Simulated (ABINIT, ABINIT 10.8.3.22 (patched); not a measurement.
# TaAgO3 (Pm-3m): G0W0 on several meshes in ABINIT

Aim: the GW shift of TaAgO3 (Pm-3m) against the k mesh.

Program: ABINIT 10.8.3.22 (patched build). Level of theory: PBEsol and many-body steps on it, plane waves. Results are calculated unless marked as measured.

**1. Set-up**

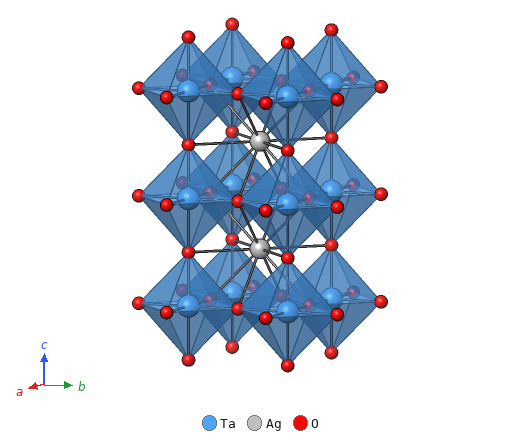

The cell as given, slightly off an axis (tantalum blue, silver light grey, oxygen red). 1×1×2 cells are drawn. Some periodic images of atoms are drawn too.

The cell and positions are those that the Materials Project relaxed with its own functionals (PBE, PBE+U or r2SCAN), kept fixed. Spin-orbit coupling is left out unless a step names it.

**2. Empty states on the mesh, 2×2×2 mesh, 140 bands**

This step: ABINIT 10.8.3.22 (patched build); DFT, PBEsol, plane waves, norm-conserving pseudopotentials.

The sums over transitions need many empty states on a uniform mesh; this step solves for them.

Contents of run.abi:

```
acell 3*1.0 Angstrom
rprim 
  3.999370000000 0.000000000000 0.000000000000
  0.000000000000 3.999370000000 0.000000000000
  0.000000000000 0.000000000000 3.999370000000
ntypat 3
znucl 73 47 8
natom 5
typat 1 2 3 3 3
xred 
  0.000000000000 0.000000000000 0.000000000000
  0.500000000000 0.500000000000 0.500000000000
  0.000000000000 0.000000000000 0.500000000000
  0.000000000000 0.500000000000 0.000000000000
  0.500000000000 0.000000000000 0.000000000000
pp_dirpath "pseudos"
pseudos "Ta.upf, Ag.upf, O.upf"
ecut 37
ngkpt 2 2 2
nshiftk 1
shiftk 0 0 0
kptopt 1
chksymbreak 0
iscf -2
irdden 1
istwfk *1
nband 140
nbdbuf 12
tolwfr 1e-09
nstep 60
prtvol 0
indata_prefix "in"
outdata_prefix "out"
tmpdata_prefix "tmp"
```

The run is started by

```sh
$ abinit run.abi > log
```

Numbers of over 12 decimals in the logs are rounded to 6 here.

What it wrote:

```text
.Version 10.8.3.22 of ABINIT. v10.8.2 released Aug 2026.

 Symmetries : space group Pm -3 m (#221); Bravais cP (primitive cubic)
[... echo of the input left out ...]
== DATASET  1 ==================================================================
-   mpi_nproc: 1, omp_nthreads: -1 (-1 if OMP is not activated)

--- !DatasetInfo
iteration_state: {dtset: 1, }
dimensions: {natom: 5, nkpt: 4, mband: 140, nsppol: 1, nspinor: 1, nspden: 1, mpw: 4697, }
cutoff_energies: {ecut:  37.0, pawecutdg:  -1.0, }
[...]
2.81822    2.84869    2.84869    2.96165    2.96165    2.96165    2.96986    2.96986
   2.96986    2.98922    2.98922    2.98922    3.01242    3.01242    3.01242    3.03073
   3.03581    3.03581    3.08696    3.09028
 prteigrs : prtvol=0 or 1, do not print more k-points.

== END DATASET(S) ==============================================================
================================================================================

 -outvars: echo values of variables after computation  --------
            nband         140
             nkpt           4
          spgroup         221
 [... the other variables as echoed above ...]

 Calculation completed.
```

Run time: 96 s. Hardware: 1 MPI rank of Arm Neoverse V1, shared host; peak memory 0.11 GiB.

This step gave:

| Property | Result |
| --- | --- |
| gap | 1.588 eV |
| k of the valence top | 0.5, 0.5, 0 |
| k of the conduction bottom | 0, 0, 0 |
| least direct gap | 2.171 eV |
| k points computed | 4 |
| lowest point of the top converged band, above the valence top | 71.1657 eV |

On this mesh the gap is 1.588 eV.

The density comes from a self-consistent run that is not shown.

**3. Screening, 2×2×2 mesh, 67 bands, screening to 114.3 eV**

The RPA dielectric matrix is built and inverted for each q.

This step: RPA screening on PBEsol, plane waves, norm-conserving pseudopotentials.

Changes to run.abi since step 2:

```diff
@@ -23,10 +23,11 @@
 chksymbreak 0
-iscf -2
-irdden 1
 istwfk *1
-nband 140
-nbdbuf 12
-tolwfr 1e-09
-nstep 60
-prtvol 0
+occopt 1
+irdwfk 1
+optdriver 3
+nband 67
+ecuteps 4.2
+inclvkb 2
+awtr 1
+symchi 1
 indata_prefix "in"
```

The run is started by

```sh
$ abinit run.abi > log
```

What it wrote:

```text
.Version 10.8.3.22 of ABINIT. v10.8.2 released Aug 2026.

 Symmetries : space group Pm -3 m (#221); Bravais cP (primitive cubic)
[... echo of the input left out ...]
== DATASET  1 ==================================================================
-   mpi_nproc: 1, omp_nthreads: -1 (-1 if OMP is not activated)

--- !DatasetInfo
iteration_state: {dtset: 1, }
dimensions: {natom: 5, nkpt: 4, mband: 67, nsppol: 1, nspinor: 1, nspden: 1, mpw: 4697, }
cutoff_energies: {ecut:  37.0, pawecutdg:  -1.0, }
electrons: {nelect:   5.00000000E+01, charge:   0.00000000E+00, occopt:   1.00000000E+00, tsmear:   1.00000000E-02, }

 SCREENING: Calculation of the susceptibility and dielectric matrices

 Based on a program developped by R.W. Godby, V. Olevano, G. Onida, and L. Reining.
 Incorporated in ABINIT by V. Olevano, G.-M. Rignanese, and M. Torrent.
.Using double precision arithmetic ; gwpc =  8

[... cell and pseudopotentials left out ...]
--------------------------------------------------------------------------------

 ==== K-mesh for the wavefunctions ====
 Number of points in the irreducible wedge :     4
[... list of points left out ...]
 Together with 48 symmetry operations and time-reversal symmetry
 yields     8 points in the full Brillouin Zone.

 ==== Q-mesh for the screening function ====
 Number of points in the irreducible wedge :     4
[... list of points left out ...]
 Together with 48 symmetry operations and time-reversal symmetry
 yields     8 points in the full Brillouin Zone.

 setmesh: FFT mesh size selected  =    27x   27x   27
          total number of points  =        19683

 vcoul_init : cutoff-mode = AUXILIARY_FUNCTION
 q-points for optical limit:   1
     1)      0.000010    0.000020    0.000030

- screening: taking advantage of time-reversal symmetry
- Maximum band index for partially occupied states nbvw = 25
- Remaining bands to be divided among processors   nbcw = 42
- Number of bands treated by each node ~42

 Number of electrons calculated from density =   50.0000; Expected =   50.0000
 average of density, n =  0.115824
 r_s =    1.2726
 omega_plasma =   32.8288 [eV]

 calculating chi0 at frequencies [eV] :
  1    0.000000E+00    0.000000E+00
  2    0.000000E+00    3.282879E+01

--------------------------------------------------------------------------------
  q-point number  1        q = ( 0.000000, 0.000000, 0.000000) [r.l.u.]
--------------------------------------------------------------------------------
[... chi0 elements left out ...]
 For q-point:  0.000010 0.000020 0.000030
  dielectric constant =  11.6432
  dielectric constant without local fields =  12.1938

  Average fulfillment of the sum rule on Im[epsilon] for q-point    1 :     36.77  [%]
[... wings left out ...]
  q-point number  2        q = ( 0.500000, 0.000000, 0.000000) [r.l.u.]
--------------------------------------------------------------------------------
[... chi0 elements left out ...]
  Average fulfillment of the sum rule on Im[epsilon] for q-point    2 :     47.50  [%]

 [... 2 further q-points ...]
```

Elapsed: 23 s, on 1 MPI rank; peak memory 0.26 GiB.

This step gave:

| Property | Result |
| --- | --- |
| ε∞ with local fields, on this mesh, along the program's q direction | 11.64 |
| the same without local fields | 12.19 |
| plasma frequency | 32.83 eV |
| plane waves in the screening matrix | 179 |

Local fields lower ε∞ by 5 %. On a Γ-centred mesh this coarse the value itself is usually too large, while a short band sum pulls it down.

**4. 2×2×2**

The self-energy is evaluated for the states that the input lists, and the levels follow from it, in one-shot runs by the linearised quasiparticle equation.

This step: G0W0 on PBEsol, plane waves, norm-conserving pseudopotentials.

Changes to run.abi since step 3:

```diff
@@ -26,8 +26,19 @@
 irdwfk 1
-optdriver 3
+optdriver 4
 nband 67
+gwcalctyp 0
+ecutsigx 37
+symsigma 1
+nkptgw 3
+kptgw 
+  0.5000000000 0.5000000000 0.0000000000
+  0.0000000000 0.0000000000 0.0000000000
+  0.5000000000 0.0000000000 0.0000000000
+bdgw 
+  23 27
+  23 29
+  24 28
 ecuteps 4.2
-inclvkb 2
-awtr 1
-symchi 1
+irdscr 1
+ppmodel 1
 indata_prefix "in"
```

The run is started by

```sh
$ abinit run.abi > log
```

What it wrote:

```text
.Version 10.8.3.22 of ABINIT. v10.8.2 released Aug 2026.

 Symmetries : space group Pm -3 m (#221); Bravais cP (primitive cubic)
[... echo of the input left out ...]
== DATASET  1 ==================================================================
-   mpi_nproc: 1, omp_nthreads: -1 (-1 if OMP is not activated)

--- !DatasetInfo
iteration_state: {dtset: 1, }
dimensions: {natom: 5, nkpt: 4, mband: 67, nsppol: 1, nspinor: 1, nspden: 1, mpw: 4697, }
cutoff_energies: {ecut:  37.0, pawecutdg:  -1.0, }
electrons: {nelect:   5.00000000E+01, charge:   0.00000000E+00, occopt:   1.00000000E+00, tsmear:   1.00000000E-02, }

 SIGMA: Calculation of the GW corrections

 Based on a program developped by R.W. Godby, V. Olevano, G. Onida, and L. Reining.
 Incorporated in ABINIT by V. Olevano, G.-M. Rignanese, and M. Torrent.
.Using double precision arithmetic ; gwpc =  8

[... cell and pseudopotentials left out ...]
--------------------------------------------------------------------------------

 ==== K-mesh for the wavefunctions ====
 Number of points in the irreducible wedge :     4
[... list of points left out ...]
 Together with 48 symmetry operations and time-reversal symmetry
 yields     8 points in the full Brillouin Zone.

 ==== Q-mesh for screening function ====
 Number of points in the irreducible wedge :     4
[... list of points left out ...]
 Together with 48 symmetry operations and time-reversal symmetry
 yields     8 points in the full Brillouin Zone.

 vcoul_init : cutoff-mode = AUXILIARY_FUNCTION
 q-points for optical limit:   1
     1)      0.000010    0.000020    0.000030
 setmesh: FFT mesh size selected  =    45x   45x   45
          total number of points  =        91125

 Number of electrons calculated from density =   50.0000; Expected =   50.0000
 average of density, n =  0.115824
 r_s =    1.2726
 omega_plasma =   32.8288 [eV]

 === KS Band Gaps ===
  >>>> For spin  1
   Minimum direct gap =   2.1713 [eV], located at k-point      :   0.5000  0.0000  0.0000
   Fundamental gap    =   1.5877 [eV], Top of valence bands at :   0.5000  0.5000  0.0000
                                       Bottom of conduction at :   0.0000  0.0000  0.0000
 SIGMA fundamental parameters:
 PLASMON POLE MODEL  1
 number of plane-waves for SigmaX                 4697
 number of plane-waves for SigmaC and W            179
 number of plane-waves for wavefunctions          4697
 number of bands                                    67
 number of independent spin polarizations            1
 number of spinorial components                      1
 number of k-points in IBZ                           4
 number of q-points in IBZ                           4
 number of symmetry operations                      48
 number of k-points in BZ                            8
 number of q-points in BZ                            8
 number of frequencies for dSigma/dE                 9
 frequency step for dSigma/dE [eV]                0.25
 number of omega for Sigma on real axis              0
 max omega for Sigma on real axis  [eV]           0.00
 zcut for avoiding poles [eV]                     0.10

 EPSILON^-1 parameters (SCR file):
 dimension of the eps^-1 matrix on file            179
 dimension of the eps^-1 matrix used               179
 number of plane-waves for wavefunctions          4697
 number of bands                                    67
 number of q-points in IBZ                           4
 number of frequencies                               2
 number of real frequencies                          1
 number of imag frequencies                          1

 matrix elements of self-energy operator (all in [eV])

 Perturbative Calculation

--- !SelfEnergy_ee
iteration_state: {dtset: 1, }
kpoint     : [   0.500,    0.500,    0.000, ]
spin       : 1
KS_gap     :    4.691
QP_gap     :    6.270
Delta_QP_KS:    1.579
data: !SigmaeeData |
     Band     E0 <VxcDFT>   SigX SigC(E0)      Z dSigC/dE  Sig(E)    E-E0       E
       23   5.502 -23.721 -29.563   5.560   0.795  -0.257 -23.945  -0.224   5.278
       24   5.502 -23.721 -29.563   5.560   0.795  -0.257 -23.945  -0.224   5.278
       25   6.058 -21.399 -26.342   5.356   0.775  -0.290 -21.079   0.321   6.378
       26  10.749 -17.780 -11.510  -3.901   0.802  -0.247 -15.881   1.900  12.648
       27  10.749 -17.780 -11.510  -3.901   0.802  -0.247 -15.881   1.900  12.648

--- !SelfEnergy_ee
iteration_state: {dtset: 1, }
kpoint     : [   0.000,    0.000,    0.000, ]
spin       : 1
KS_gap     :    2.709
QP_gap     :    3.415
Delta_QP_KS:    0.706
data: !SigmaeeData |
     Band     E0 <VxcDFT>   SigX SigC(E0)      Z dSigC/dE  Sig(E)    E-E0       E
       23   4.936 -20.181 -25.375   5.573   0.774  -0.292 -19.887   0.293   5.230
[...]
--- !SelfEnergy_ee
iteration_state: {dtset: 1, }
kpoint     : [   0.500,    0.000,    0.000, ]
spin       : 1
KS_gap     :    2.171
QP_gap     :    3.828
Delta_QP_KS:    1.656
data: !SigmaeeData |
     Band     E0 <VxcDFT>   SigX SigC(E0)      Z dSigC/dE  Sig(E)    E-E0       E
[...]
26   8.058 -14.934  -8.814  -4.121   0.828  -0.208 -13.280   1.654   9.712
       27  10.688 -17.776 -11.640  -3.796   0.801  -0.248 -15.902   1.874  12.562
       28  10.688 -17.776 -11.640  -3.796   0.801  -0.248 -15.902   1.874  12.562

== END DATASET(S) ==============================================================
================================================================================

 -outvars: echo values of variables after computation  --------
           etotal      0.0000000000E+00
            nband          67
             nkpt           4
          spgroup         221
 [... the other variables as echoed above ...]

 Calculation completed.
```

It took 16 s on 1 MPI rank; peak memory 0.28 GiB.

This step gave:

```yaml
g0w0_gap_on_the_points_computed: 2.267 eV
starting_gap_on_the_mesh: 1.588 eV
k_of_the_valence_top: 0.5, 0.5, 0
k_of_the_conduction_bottom: 0, 0, 0
z_at_the_valence_top: 0.775
z_at_the_conduction_bottom: 0.835
least_direct_g0w0_gap_on_the_computed_points: 3.415 eV
```

The gap on the mesh goes from 1.59 eV to 2.27 eV, a correction of +0.68 eV.

**5. Empty states on the mesh, 4×4×4 mesh, 73 bands**

This step: DFT, PBEsol, plane waves, norm-conserving pseudopotentials.

Changes to run.abi since step 4:

```diff
@@ -18,3 +18,3 @@
 ecut 37
-ngkpt 2 2 2
+ngkpt 4 4 4
 nshiftk 1
@@ -23,22 +23,10 @@
 chksymbreak 0
+iscf -2
+irdden 1
 istwfk *1
-occopt 1
-irdwfk 1
-optdriver 4
-nband 67
-gwcalctyp 0
-ecutsigx 37
-symsigma 1
-nkptgw 3
-kptgw 
-  0.5000000000 0.5000000000 0.0000000000
-  0.0000000000 0.0000000000 0.0000000000
-  0.5000000000 0.0000000000 0.0000000000
-bdgw 
-  23 27
-  23 29
-  24 28
-ecuteps 4.2
-irdscr 1
-ppmodel 1
+nband 73
+nbdbuf 6
+tolwfr 1e-09
+nstep 60
+prtvol 0
 indata_prefix "in"
```

The run is started by

```sh
$ abinit run.abi > log
```

What it wrote:

```text
.Version 10.8.3.22 of ABINIT. v10.8.2 released Aug 2026.

 Symmetries : space group Pm -3 m (#221); Bravais cP (primitive cubic)
[... echo of the input left out ...]
== DATASET  1 ==================================================================
-   mpi_nproc: 1, omp_nthreads: -1 (-1 if OMP is not activated)

--- !DatasetInfo
iteration_state: {dtset: 1, }
dimensions: {natom: 5, nkpt: 10, mband: 73, nsppol: 1, nspinor: 1, nspden: 1, mpw: 4697, }
cutoff_energies: {ecut:  37.0, pawecutdg:  -1.0, }
[...]
1.47445    1.47445    1.47445    1.51784    1.54338    1.54338    1.54338    1.56940
   1.56940    1.61989    1.66123    1.66123    1.66123    1.67881    1.75774    1.75774
   1.75774
 prteigrs : prtvol=0 or 1, do not print more k-points.

== END DATASET(S) ==============================================================
================================================================================

 -outvars: echo values of variables after computation  --------
            nband          73
             nkpt          10
          spgroup         221
 [... the other variables as echoed above ...]

 Calculation completed.
```

Elapsed: 86 s, on 1 MPI rank; peak memory 0.12 GiB.

Numbers from this step:

| Item | Value |
| --- | --- |
| gap | 1.588 eV |
| k of the valence top | 0.5, 0.5, 0 |
| k of the conduction bottom | 0, 0, 0 |
| least direct gap | 2.171 eV |
| k points computed | 10 |
| lowest point of the top converged band, above the valence top | 37.15 eV |

On this mesh the gap is 1.588 eV.

**6. Screening, 4×4×4 mesh, 67 bands, screening to 114.3 eV**

This step: RPA screening on PBEsol, plane waves, norm-conserving pseudopotentials.

Changes to run.abi since step 5:

```diff
@@ -23,10 +23,11 @@
 chksymbreak 0
-iscf -2
-irdden 1
 istwfk *1
-nband 73
-nbdbuf 6
-tolwfr 1e-09
-nstep 60
-prtvol 0
+occopt 1
+irdwfk 1
+optdriver 3
+nband 67
+ecuteps 4.2
+inclvkb 2
+awtr 1
+symchi 1
 indata_prefix "in"
```

The run is started by

```sh
$ abinit run.abi > log
```

What it wrote:

```text
.Version 10.8.3.22 of ABINIT. v10.8.2 released Aug 2026.

 Symmetries : space group Pm -3 m (#221); Bravais cP (primitive cubic)
[... echo of the input left out ...]
== DATASET  1 ==================================================================
-   mpi_nproc: 1, omp_nthreads: -1 (-1 if OMP is not activated)

--- !DatasetInfo
iteration_state: {dtset: 1, }
dimensions: {natom: 5, nkpt: 10, mband: 67, nsppol: 1, nspinor: 1, nspden: 1, mpw: 4697, }
cutoff_energies: {ecut:  37.0, pawecutdg:  -1.0, }
electrons: {nelect:   5.00000000E+01, charge:   0.00000000E+00, occopt:   1.00000000E+00, tsmear:   1.00000000E-02, }

 SCREENING: Calculation of the susceptibility and dielectric matrices

 Based on a program developped by R.W. Godby, V. Olevano, G. Onida, and L. Reining.
 Incorporated in ABINIT by V. Olevano, G.-M. Rignanese, and M. Torrent.
.Using double precision arithmetic ; gwpc =  8

[... cell and pseudopotentials left out ...]
--------------------------------------------------------------------------------

 ==== K-mesh for the wavefunctions ====
 Number of points in the irreducible wedge :    10
[... list of points left out ...]
 Together with 48 symmetry operations and time-reversal symmetry
 yields    64 points in the full Brillouin Zone.

 ==== Q-mesh for the screening function ====
 Number of points in the irreducible wedge :    10
[... list of points left out ...]
 Together with 48 symmetry operations and time-reversal symmetry
 yields    64 points in the full Brillouin Zone.

 setmesh: FFT mesh size selected  =    27x   27x   27
          total number of points  =        19683

 vcoul_init : cutoff-mode = AUXILIARY_FUNCTION
 q-points for optical limit:   1
     1)      0.000010    0.000020    0.000030

- screening: taking advantage of time-reversal symmetry
- Maximum band index for partially occupied states nbvw = 25
- Remaining bands to be divided among processors   nbcw = 42
- Number of bands treated by each node ~42

 Number of electrons calculated from density =   50.0000; Expected =   50.0000
 average of density, n =  0.115824
 r_s =    1.2726
 omega_plasma =   32.8288 [eV]

 calculating chi0 at frequencies [eV] :
  1    0.000000E+00    0.000000E+00
  2    0.000000E+00    3.282879E+01

--------------------------------------------------------------------------------
  q-point number  1        q = ( 0.000000, 0.000000, 0.000000) [r.l.u.]
--------------------------------------------------------------------------------
[... chi0 elements left out ...]
 For q-point:  0.000010 0.000020 0.000030
  dielectric constant =   6.9283
  dielectric constant without local fields =   7.2209

  Average fulfillment of the sum rule on Im[epsilon] for q-point    1 :     36.85  [%]
[... wings left out ...]
  q-point number  2        q = ( 0.250000, 0.000000, 0.000000) [r.l.u.]
--------------------------------------------------------------------------------
[... chi0 elements left out ...]
  Average fulfillment of the sum rule on Im[epsilon] for q-point    2 :     54.63  [%]

 [... 8 further q-points ...]
```

Wall time 2.1 min (1 MPI rank); peak memory 0.48 GiB.

This step gave:

* ε∞ with local fields, on this mesh, along the program's q direction: 6.928
* the same without local fields: 7.221
* plasma frequency: 32.83 eV
* plane waves in the screening matrix: 179

[end of part 1 of 2]

[Paths, hosts, dates, memory and timing lines, banners, echoed tables and standing remarks are left out of the program output.]

[Logs are printed without paths, hosts, clocks, repeated set-up lines and the standing remarks that a program may print on its own settings, such as how far it seeks lower states.]

[Runs of the session that timed out or met a known fault of the program may be left out.]

[Hosts, paths, dates, database ids (printed as entryN), source tags and the programs' standing remarks are cut or masked in the printed files.]

[G0W0 gaps are taken among the corrected bands and points alone; a level outside them can change the order at an edge.]

[Where the unnamed code stands beside ABINIT at settings called matched, ABINIT's density can come from a denser mesh and the files from another edition; pairs whose starting gaps differed by over 0.03 eV were left out, so agreement reads better than it is.]
